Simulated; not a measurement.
# Si2N (quartet): PBE, BLYP, r2SCAN, B97M-V, PBE0, B3LYP over vertical spin and charge gaps, def2-QZVPP

Aim: run Si2N (quartet) with these functionals over vertical spin and charge gaps, and hold them against the top wave-function level at the same points.

The runs use an electronic-structure code, Gaussian basis; def2-QZVPP, all electrons in the functionals.

To be run: PBE, BLYP, r2SCAN, B97M-V, PBE0, B3LYP, at charge 0, quartet; charge 0, doublet; charge 0, sextet; charge 1, triplet; charge 1, quintet.

5 further runs of the same task are left out: 1 that didn't finish, 4 set aside as unsound or not needed.

### 1 What is computed

The geometry is a PBE0/def2-TZVP stationary point (not a proven minimum).

3 atoms, charge 0, spin multiplicity 4.

Atoms are counted from 1 here; the program's logs count them from 0.

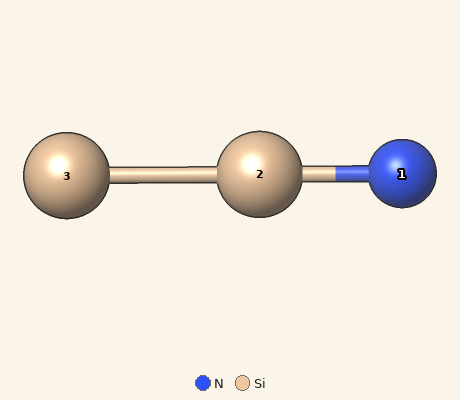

The geometry (nitrogen blue, silicon light orange); atoms are numbered from 1 in the order of the file.

No dispersion term is added; B97M-V holds VV10 nonlocal correlation. B3LYP takes the VWN-RPA correlation.

The geometry shown and the zero of energy belong to the point charge 0, quartet. The yardstick, UCCSD(T), and other wave-function levels (R restricted, U unrestricted, valence and pair active spaces) come from earlier runs.

### 2 PBE, charge 0, quartet

in.yaml

```yaml
crystal:
  periodic: [false, false, false]
  atoms:
    - {symbol: N, position_ang: [0.000000, 0.000000, -1.854900]}
    - {symbol: Si, position_ang: [0.000000, 0.000000, -0.194400]}
    - {symbol: Si, position_ang: [0.000000, 0.000000, 2.049300]}
basis:
  gaussian: {orbitals: "def2-QZVPP.json"}
magnetization: {spin_polarized: true, initial_magnetization: 3}
hamiltonian: {xc: {name: PBE}}
output: {orbitals: {seedname: orbitals}}
```

On the command line:

```console
$ dft run in.yaml --threads 1 --pin off --events-out ev --progress --plain --max-ram 2393MiB
```

The log of the run (excerpt; [...] marks lines left out):

```text
Functional definition: PBE
  name "PBE"
  cite "Perdew, Burke & Ernzerhof, Phys. Rev. Lett. 77, 3865 (1996) doi:10.1103/PhysRevLett.77.3865"
  parent pbe
[...]
877 factors; their error is unknown
[...]
mean field -17231.61180315 eV, -633.2500537598 hartree, gradient 9.7e-6 eV, S^2 3.766856; 8 other end points of the search recorded, 0 dependent functions left out
reference -17231.61184144 eV, -633.2500551667 hartree; 19, 16 occupied and 178, 181 virtual orbitals, 877 factors
Total energy: -17231.61184144 eV, -633.2500551667 hartree
```

Run time: 56 s. Hardware: 1 thread of Arm Neoverse V1, shared host; peak memory 0.47 GiB.

From the report: ⟨S²⟩ of the determinant 3.767 (pure quartet: 3.75).

### 3 PBE, charge 0, doublet

in.yaml, as its differences from that of step 2:

```diff
@@ -8,3 +8,3 @@
   gaussian: {orbitals: "def2-QZVPP.json"}
-magnetization: {spin_polarized: true, initial_magnetization: 3}
+magnetization: {spin_polarized: true, initial_magnetization: 1}
 hamiltonian: {xc: {name: PBE}}
```

Launched as before.

The log of the run (excerpt; [...] marks lines left out):

```text
Functional definition: PBE
  name "PBE"
  cite "Perdew, Burke & Ernzerhof, Phys. Rev. Lett. 77, 3865 (1996) doi:10.1103/PhysRevLett.77.3865"
  parent pbe
[...]
877 factors; their error is unknown
[...]
mean field -17232.34940790 eV, -633.2771602343 hartree, gradient 9.3e-6 eV, S^2 0.836643; 13 other end points of the search recorded, 0 dependent functions left out
reference -17232.34944373 eV, -633.2771615513 hartree; 18, 17 occupied and 179, 180 virtual orbitals, 877 factors
Total energy: -17232.34944373 eV, -633.2771615513 hartree
```

Wall time 60 s (1 thread of Arm Neoverse V1, shared host); peak memory 0.53 GiB.

From the report: ⟨S²⟩ of the determinant 0.837 (pure doublet: 0.75).

From charge 0, quartet: -0.738 eV.

### 4 PBE, charge 0, sextet

in.yaml, as its differences from that of step 3:

```diff
@@ -8,3 +8,3 @@
   gaussian: {orbitals: "def2-QZVPP.json"}
-magnetization: {spin_polarized: true, initial_magnetization: 1}
+magnetization: {spin_polarized: true, initial_magnetization: 5}
 hamiltonian: {xc: {name: PBE}}
```

Launched as before.

The log of the run (excerpt; [...] marks lines left out):

```text
Functional definition: PBE
  name "PBE"
  cite "Perdew, Burke & Ernzerhof, Phys. Rev. Lett. 77, 3865 (1996) doi:10.1103/PhysRevLett.77.3865"
  parent pbe
[...]
877 factors; their error is unknown
[...]
mean field -17228.13437168 eV, -633.1222605104 hartree, gradient 9.0e-6 eV, S^2 8.756008; 17 other end points of the search recorded, 0 dependent functions left out
reference -17228.13440971 eV, -633.1222619078 hartree; 20, 15 occupied and 177, 182 virtual orbitals, 877 factors
Total energy: -17228.13440971 eV, -633.1222619078 hartree
```

It took 55 s on 1 thread of Arm Neoverse V1, shared host; peak memory 0.51 GiB.

From the report: ⟨S²⟩ of the determinant 8.756 (pure sextet: 8.75).

From charge 0, quartet: +3.477 eV.

### 5 PBE, charge 1, triplet

in.yaml, as its differences from that of step 4:

```diff
@@ -8,3 +8,4 @@
   gaussian: {orbitals: "def2-QZVPP.json"}
-magnetization: {spin_polarized: true, initial_magnetization: 5}
+total_charge: 1
+magnetization: {spin_polarized: true, initial_magnetization: 2}
 hamiltonian: {xc: {name: PBE}}
```

Same command.

The log of the run (excerpt; [...] marks lines left out):

```text
Functional definition: PBE
  name "PBE"
  cite "Perdew, Burke & Ernzerhof, Phys. Rev. Lett. 77, 3865 (1996) doi:10.1103/PhysRevLett.77.3865"
  parent pbe
[...]
877 factors; their error is unknown
[...]
mean field -17223.09406278 eV, -632.9370325746 hartree, gradient 9.1e-6 eV, S^2 2.046595; 11 other end points of the search recorded, 0 dependent functions left out
reference -17223.09410532 eV, -632.9370341379 hartree; 18, 16 occupied and 179, 181 virtual orbitals, 877 factors
Total energy: -17223.09410532 eV, -632.9370341379 hartree
```

Run time: 56 s. Hardware: 1 thread of Arm Neoverse V1, shared host; peak memory 0.52 GiB.

From the report: ⟨S²⟩ of the determinant 2.047 (pure triplet: 2.00).

From charge 0, quartet: +8.518 eV.

### 6 PBE, charge 1, quintet

in.yaml, as its differences from that of step 5:

```diff
@@ -9,3 +9,3 @@
 total_charge: 1
-magnetization: {spin_polarized: true, initial_magnetization: 2}
+magnetization: {spin_polarized: true, initial_magnetization: 4}
 hamiltonian: {xc: {name: PBE}}
```

The command is unchanged.

The log of the run (excerpt; [...] marks lines left out):

```text
Functional definition: PBE
  name "PBE"
  cite "Perdew, Burke & Ernzerhof, Phys. Rev. Lett. 77, 3865 (1996) doi:10.1103/PhysRevLett.77.3865"
  parent pbe
[...]
877 factors; their error is unknown
[...]
mean field -17222.00326383 eV, -632.8969464525 hartree, gradient 2.1e-6 eV, S^2 6.014768; 6 other end points of the search recorded, 0 dependent functions left out
reference -17222.00330857 eV, -632.8969480969 hartree; 19, 15 occupied and 178, 182 virtual orbitals, 877 factors
Total energy: -17222.00330857 eV, -632.8969480969 hartree
```

Run time: 36 s. Hardware: 1 thread of Arm Neoverse V1, shared host; peak memory 0.46 GiB.

From the report: ⟨S²⟩ of the determinant 6.015 (pure quintet: 6.00).

From charge 0, quartet: +9.609 eV.

### 7 BLYP, charge 0, quartet

in.yaml, as its differences from that of step 6:

```diff
@@ -8,5 +8,3 @@
   gaussian: {orbitals: "def2-QZVPP.json"}
-total_charge: 1
-magnetization: {spin_polarized: true, initial_magnetization: 4}
-hamiltonian: {xc: {name: PBE}}
-output: {orbitals: {seedname: orbitals}}
+magnetization: {spin_polarized: true, initial_magnetization: 3}
+hamiltonian: {xc: {name: BLYP}}
```

The command is unchanged.

The log of the run (excerpt; [...] marks lines left out):

```text
Functional definition: BLYP
  name "BLYP"
  cite "Becke, Phys. Rev. A 38, 3098 (1988) doi:10.1103/PhysRevA.38.3098"
  cite "Lee, Yang & Parr, Phys. Rev. B 37, 785 (1988) doi:10.1103/PhysRevB.37.785"
[...]
877 factors; their error is unknown
[...]
mean field -17241.28667196 eV, -633.6055986307 hartree, gradient 9.0e-6 eV, S^2 3.764684; 11 other end points of the search recorded, 0 dependent functions left out
reference -17241.28694766 eV, -633.6056087624 hartree; 19, 16 occupied and 178, 181 virtual orbitals, 877 factors
Total energy: -17241.28694766 eV, -633.6056087624 hartree
```

Run time: 57 s. Hardware: 1 thread of Arm Neoverse V1, shared host; peak memory 0.49 GiB.

From the report: ⟨S²⟩ of the determinant 3.765 (pure quartet: 3.75).

### 8 BLYP, charge 0, doublet

in.yaml, as its differences from that of step 7:

```diff
@@ -8,3 +8,3 @@
   gaussian: {orbitals: "def2-QZVPP.json"}
-magnetization: {spin_polarized: true, initial_magnetization: 3}
+magnetization: {spin_polarized: true, initial_magnetization: 1}
 hamiltonian: {xc: {name: BLYP}}
```

The command is unchanged.

The log of the run (excerpt; [...] marks lines left out):

```text
Functional definition: BLYP
  name "BLYP"
  cite "Becke, Phys. Rev. A 38, 3098 (1988) doi:10.1103/PhysRevA.38.3098"
  cite "Lee, Yang & Parr, Phys. Rev. B 37, 785 (1988) doi:10.1103/PhysRevB.37.785"
[...]
877 factors; their error is unknown
[...]
mean field -17242.14964623 eV, -633.6373123502 hartree, gradient 7.7e-6 eV, S^2 0.804910; 12 other end points of the search recorded, 0 dependent functions left out
reference -17242.14991803 eV, -633.6373223386 hartree; 18, 17 occupied and 179, 180 virtual orbitals, 877 factors
Total energy: -17242.14991803 eV, -633.6373223386 hartree
```

It took 53 s on 1 thread of Arm Neoverse V1, shared host; peak memory 0.53 GiB.

From the report: ⟨S²⟩ of the determinant 0.805 (pure doublet: 0.75).

From charge 0, quartet: -0.863 eV.

### 9 BLYP, charge 0, sextet

in.yaml, as its differences from that of step 8:

```diff
@@ -8,3 +8,3 @@
   gaussian: {orbitals: "def2-QZVPP.json"}
-magnetization: {spin_polarized: true, initial_magnetization: 1}
+magnetization: {spin_polarized: true, initial_magnetization: 5}
 hamiltonian: {xc: {name: BLYP}}
```

Same command.

The log of the run (excerpt; [...] marks lines left out):

```text
Functional definition: BLYP
  name "BLYP"
  cite "Becke, Phys. Rev. A 38, 3098 (1988) doi:10.1103/PhysRevA.38.3098"
  cite "Lee, Yang & Parr, Phys. Rev. B 37, 785 (1988) doi:10.1103/PhysRevB.37.785"
[...]
877 factors; their error is unknown
[...]
mean field -17237.69509596 eV, -633.4736106470 hartree, gradient 5.9e-6 eV, S^2 8.757142; 16 other end points of the search recorded, 0 dependent functions left out
reference -17237.69536618 eV, -633.4736205777 hartree; 20, 15 occupied and 177, 182 virtual orbitals, 877 factors
Total energy: -17237.69536618 eV, -633.4736205777 hartree
```

Run time: 59 s. Hardware: 1 thread of Arm Neoverse V1, shared host; peak memory 0.5 GiB.

From the report: ⟨S²⟩ of the determinant 8.757 (pure sextet: 8.75).

From charge 0, quartet: +3.592 eV.

### 10 BLYP, charge 1, triplet

in.yaml, as its differences from that of step 9:

```diff
@@ -8,3 +8,4 @@
   gaussian: {orbitals: "def2-QZVPP.json"}
-magnetization: {spin_polarized: true, initial_magnetization: 5}
+total_charge: 1
+magnetization: {spin_polarized: true, initial_magnetization: 2}
 hamiltonian: {xc: {name: BLYP}}
```

Same command.

The log of the run (excerpt; [...] marks lines left out):

```text
Functional definition: BLYP
  name "BLYP"
  cite "Becke, Phys. Rev. A 38, 3098 (1988) doi:10.1103/PhysRevA.38.3098"
  cite "Lee, Yang & Parr, Phys. Rev. B 37, 785 (1988) doi:10.1103/PhysRevB.37.785"
[...]
877 factors; their error is unknown
[...]
mean field -17233.04775738 eV, -633.3028241044 hartree, gradient 3.9e-6 eV, S^2 2.042810; 10 other end points of the search recorded, 0 dependent functions left out
reference -17233.04805747 eV, -633.3028351326 hartree; 18, 16 occupied and 179, 181 virtual orbitals, 877 factors
Total energy: -17233.04805747 eV, -633.3028351326 hartree
```

Wall time 58 s (1 thread of Arm Neoverse V1, shared host); peak memory 0.52 GiB.

From the report: ⟨S²⟩ of the determinant 2.043 (pure triplet: 2.00).

From charge 0, quartet: +8.239 eV.

### 11 BLYP, charge 1, quintet

in.yaml, as its differences from that of step 10:

```diff
@@ -9,3 +9,3 @@
 total_charge: 1
-magnetization: {spin_polarized: true, initial_magnetization: 2}
+magnetization: {spin_polarized: true, initial_magnetization: 4}
 hamiltonian: {xc: {name: BLYP}}
```

The command is unchanged.

The log of the run (excerpt; [...] marks lines left out):

```text
Functional definition: BLYP
  name "BLYP"
  cite "Becke, Phys. Rev. A 38, 3098 (1988) doi:10.1103/PhysRevA.38.3098"
  cite "Lee, Yang & Parr, Phys. Rev. B 37, 785 (1988) doi:10.1103/PhysRevB.37.785"
[...]
877 factors; their error is unknown
[...]
mean field -17231.79445301 eV, -633.2567660183 hartree, gradient 6.8e-6 eV, S^2 6.010934; 9 other end points of the search recorded, 0 dependent functions left out
reference -17231.79474565 eV, -633.2567767728 hartree; 19, 15 occupied and 178, 182 virtual orbitals, 877 factors
Total energy: -17231.79474565 eV, -633.2567767728 hartree
```

Wall time 52 s (1 thread of Arm Neoverse V1, shared host); peak memory 0.48 GiB.

From the report: ⟨S²⟩ of the determinant 6.011 (pure quintet: 6.00).

From charge 0, quartet: +9.492 eV.

### 12 r2SCAN, charge 0, quartet

in.yaml, as its differences from that of step 11:

```diff
@@ -8,4 +8,3 @@
   gaussian: {orbitals: "def2-QZVPP.json"}
-total_charge: 1
-magnetization: {spin_polarized: true, initial_magnetization: 4}
-hamiltonian: {xc: {name: BLYP}}
+magnetization: {spin_polarized: true, initial_magnetization: 3}
+hamiltonian: {xc: {name: r2SCAN}}
```

The command is unchanged.

The log of the run (excerpt; [...] marks lines left out):

```text
Functional definition: r2SCAN
  name "r2SCAN"
  cite "Furness, Kaplan, Ning, Perdew & Sun, J. Phys. Chem. Lett. 11, 8208 (2020) doi:10.1021/acs.jpclett.0c02405"
  cite "Furness, Kaplan, Ning, Perdew & Sun, J. Phys. Chem. Lett. 11, 9248 (2020) doi:10.1021/acs.jpclett.0c03077"
  parent r2scan
[...]
877 factors; their error is unknown
[...]
mean field -17238.87365101 eV, -633.5169217465 hartree, gradient 1.6e-5 eV, S^2 3.792295; 7 other end points of the search recorded, 0 dependent functions left out
reference -17238.87366844 eV, -633.5169223870 hartree; 19, 16 occupied and 178, 181 virtual orbitals, 877 factors
Total energy: -17238.87366844 eV, -633.5169223870 hartree
```

Run time: 1.8 min. Hardware: 1 thread of Arm Neoverse V1, shared host; peak memory 0.49 GiB.

From the report: ⟨S²⟩ of the determinant 3.792 (pure quartet: 3.75).

### 13 r2SCAN, charge 0, doublet

in.yaml, as its differences from that of step 12:

```diff
@@ -8,3 +8,3 @@
   gaussian: {orbitals: "def2-QZVPP.json"}
-magnetization: {spin_polarized: true, initial_magnetization: 3}
+magnetization: {spin_polarized: true, initial_magnetization: 1}
 hamiltonian: {xc: {name: r2SCAN}}
```

The command is unchanged.

The log of the run (excerpt; [...] marks lines left out):

```text
Functional definition: r2SCAN
  name "r2SCAN"
  cite "Furness, Kaplan, Ning, Perdew & Sun, J. Phys. Chem. Lett. 11, 8208 (2020) doi:10.1021/acs.jpclett.0c02405"
  cite "Furness, Kaplan, Ning, Perdew & Sun, J. Phys. Chem. Lett. 11, 9248 (2020) doi:10.1021/acs.jpclett.0c03077"
  parent r2scan
[...]
877 factors; their error is unknown
[...]
mean field -17239.40027862 eV, -633.5362749542 hartree, gradient 2.3e-5 eV, S^2 1.310579; 12 other end points of the search recorded, 0 dependent functions left out
reference -17239.40029609 eV, -633.5362755962 hartree; 18, 17 occupied and 179, 180 virtual orbitals, 877 factors
Total energy: -17239.40029609 eV, -633.5362755962 hartree
```

Run time: 2.3 min. Hardware: 1 thread of Arm Neoverse V1, shared host; peak memory 0.56 GiB.

From the report: ⟨S²⟩ of the determinant 1.311 (pure doublet: 0.75). The determinant is far from a pure spin state, so its energy mixes those of several spin states (harmless only where they are near-degenerate, as at dissociation).

From charge 0, quartet: -0.527 eV.

### 14 r2SCAN, charge 0, sextet

in.yaml, as its differences from that of step 13:

```diff
@@ -8,3 +8,3 @@
   gaussian: {orbitals: "def2-QZVPP.json"}
-magnetization: {spin_polarized: true, initial_magnetization: 1}
+magnetization: {spin_polarized: true, initial_magnetization: 5}
 hamiltonian: {xc: {name: r2SCAN}}
```

Same command.

The log of the run (excerpt; [...] marks lines left out):

```text
Functional definition: r2SCAN
  name "r2SCAN"
  cite "Furness, Kaplan, Ning, Perdew & Sun, J. Phys. Chem. Lett. 11, 8208 (2020) doi:10.1021/acs.jpclett.0c02405"
  cite "Furness, Kaplan, Ning, Perdew & Sun, J. Phys. Chem. Lett. 11, 9248 (2020) doi:10.1021/acs.jpclett.0c03077"
  parent r2scan
[...]
877 factors; their error is unknown
[...]
mean field -17235.33761232 eV, -633.3869747212 hartree, gradient 7.3e-6 eV, S^2 8.773085; 24 other end points of the search recorded, 0 dependent functions left out
reference -17235.33762929 eV, -633.3869753448 hartree; 20, 15 occupied and 177, 182 virtual orbitals, 877 factors
Total energy: -17235.33762929 eV, -633.3869753448 hartree
```

Wall time 4 min (1 thread of Arm Neoverse V1, shared host); peak memory 0.57 GiB.

From the report: ⟨S²⟩ of the determinant 8.773 (pure sextet: 8.75).

From charge 0, quartet: +3.536 eV.

### 15 r2SCAN, charge 1, triplet

in.yaml, as its differences from that of step 14:

```diff
@@ -8,3 +8,4 @@
   gaussian: {orbitals: "def2-QZVPP.json"}
-magnetization: {spin_polarized: true, initial_magnetization: 5}
+total_charge: 1
+magnetization: {spin_polarized: true, initial_magnetization: 2}
 hamiltonian: {xc: {name: r2SCAN}}
```

Same command.

The log of the run (excerpt; [...] marks lines left out):

```text
Functional definition: r2SCAN
  name "r2SCAN"
  cite "Furness, Kaplan, Ning, Perdew & Sun, J. Phys. Chem. Lett. 11, 8208 (2020) doi:10.1021/acs.jpclett.0c02405"
  cite "Furness, Kaplan, Ning, Perdew & Sun, J. Phys. Chem. Lett. 11, 9248 (2020) doi:10.1021/acs.jpclett.0c03077"
  parent r2scan
[...]
877 factors; their error is unknown
[...]
mean field -17230.21342654 eV, -633.1986643671 hartree, gradient 2.0e-5 eV, S^2 2.255971; 15 other end points of the search recorded, 0 dependent functions left out
reference -17230.21344379 eV, -633.1986650012 hartree; 18, 16 occupied and 179, 181 virtual orbitals, 877 factors
Total energy: -17230.21344379 eV, -633.1986650012 hartree
```

Run time: 2.2 min. Hardware: 1 thread of Arm Neoverse V1, shared host; peak memory 0.56 GiB.

From the report: ⟨S²⟩ of the determinant 2.256 (pure triplet: 2.00).

From charge 0, quartet: +8.660 eV.

### 16 r2SCAN, charge 1, quintet

in.yaml, as its differences from that of step 15:

```diff
@@ -9,3 +9,3 @@
 total_charge: 1
-magnetization: {spin_polarized: true, initial_magnetization: 2}
+magnetization: {spin_polarized: true, initial_magnetization: 4}
 hamiltonian: {xc: {name: r2SCAN}}
```

The command is unchanged.

The log of the run (excerpt; [...] marks lines left out):

```text
Functional definition: r2SCAN
  name "r2SCAN"
  cite "Furness, Kaplan, Ning, Perdew & Sun, J. Phys. Chem. Lett. 11, 8208 (2020) doi:10.1021/acs.jpclett.0c02405"
  cite "Furness, Kaplan, Ning, Perdew & Sun, J. Phys. Chem. Lett. 11, 9248 (2020) doi:10.1021/acs.jpclett.0c03077"
  parent r2scan
[...]
877 factors; their error is unknown
[...]
mean field -17229.24438987 eV, -633.1630529265 hartree, gradient 2.2e-6 eV, S^2 6.048879; 4 other end points of the search recorded, 0 dependent functions left out
reference -17229.24440806 eV, -633.1630535950 hartree; 19, 15 occupied and 178, 182 virtual orbitals, 877 factors
Total energy: -17229.24440806 eV, -633.1630535950 hartree
```

It took 85 s on 1 thread of Arm Neoverse V1, shared host; peak memory 0.48 GiB.

From the report: ⟨S²⟩ of the determinant 6.049 (pure quintet: 6.00).

From charge 0, quartet: +9.629 eV.

### 17 B97M-V, charge 0, quartet

in.yaml, as its differences from that of step 16:

```diff
@@ -8,4 +8,3 @@
   gaussian: {orbitals: "def2-QZVPP.json"}
-total_charge: 1
-magnetization: {spin_polarized: true, initial_magnetization: 4}
-hamiltonian: {xc: {name: r2SCAN}}
+magnetization: {spin_polarized: true, initial_magnetization: 3}
+hamiltonian: {xc: {name: B97M-V}}
```

The command is unchanged.

The log of the run (excerpt; [...] marks lines left out):

```text
Functional definition: B97M-V
  name "B97M-V"
  cite "Mardirossian & Head-Gordon, J. Chem. Phys. 142, 074111 (2015) doi:10.1063/1.4907719"
  cite "Becke, J. Chem. Phys. 107, 8554 (1997) doi:10.1063/1.475007"
  cite "Vydrov & Van Voorhis, J. Chem. Phys. 133, 244103 (2010) doi:10.1063/1.3521275"
  # Of w^i u^j: cxij and so on, Table III.
[...]
  gx(w, u) = cx00 + cx01*u + cx02*u^2 + (cx10 + cx11*u)*w
[...]
  gos(w, u) = cos00 + cos01*u + cos03*u^3 + cos10*w + cos32*w^3*u^2
[...]
      + integral(e_c_pw_mod_opposite_spin*gos(b97_w_opposite, b97_u_opposite)) + vv10(b, c)
877 factors; their error is unknown
[...]
mean field -17236.73377414 eV, -633.4382827218 hartree, gradient 2.1e-5 eV, S^2 3.778186; 7 other end points of the search recorded, 0 dependent functions left out
reference -17236.73382884 eV, -633.4382847319 hartree; 19, 16 occupied and 178, 181 virtual orbitals, 877 factors
Total energy: -17236.73382884 eV, -633.4382847319 hartree
```

It took 2 min on 1 thread of Arm Neoverse V1, shared host; peak memory 0.51 GiB.

From the report: ⟨S²⟩ of the determinant 3.778 (pure quartet: 3.75).

### 18 B97M-V, charge 0, doublet

in.yaml, as its differences from that of step 17:

```diff
@@ -8,3 +8,3 @@
   gaussian: {orbitals: "def2-QZVPP.json"}
-magnetization: {spin_polarized: true, initial_magnetization: 3}
+magnetization: {spin_polarized: true, initial_magnetization: 1}
 hamiltonian: {xc: {name: B97M-V}}
```

Launched as before.

The log of the run (excerpt; [...] marks lines left out):

```text
Functional definition: B97M-V
  name "B97M-V"
  cite "Mardirossian & Head-Gordon, J. Chem. Phys. 142, 074111 (2015) doi:10.1063/1.4907719"
  cite "Becke, J. Chem. Phys. 107, 8554 (1997) doi:10.1063/1.475007"
  cite "Vydrov & Van Voorhis, J. Chem. Phys. 133, 244103 (2010) doi:10.1063/1.3521275"
  # Of w^i u^j: cxij and so on, Table III.
[...]
  gx(w, u) = cx00 + cx01*u + cx02*u^2 + (cx10 + cx11*u)*w
[...]
  gos(w, u) = cos00 + cos01*u + cos03*u^3 + cos10*w + cos32*w^3*u^2
[...]
      + integral(e_c_pw_mod_opposite_spin*gos(b97_w_opposite, b97_u_opposite)) + vv10(b, c)
877 factors; their error is unknown
[...]
mean field -17237.23685880 eV, -633.4567707422 hartree, gradient 1.8e-5 eV, S^2 1.221402; 12 other end points of the search recorded, 0 dependent functions left out
reference -17237.23691278 eV, -633.4567727258 hartree; 18, 17 occupied and 179, 180 virtual orbitals, 877 factors
Total energy: -17237.23691278 eV, -633.4567727258 hartree
```

Run time: 1.9 min. Hardware: 1 thread of Arm Neoverse V1, shared host; peak memory 0.58 GiB.

From the report: ⟨S²⟩ of the determinant 1.221 (pure doublet: 0.75).

From charge 0, quartet: -0.503 eV.

(Continued in part 2 of 2.)
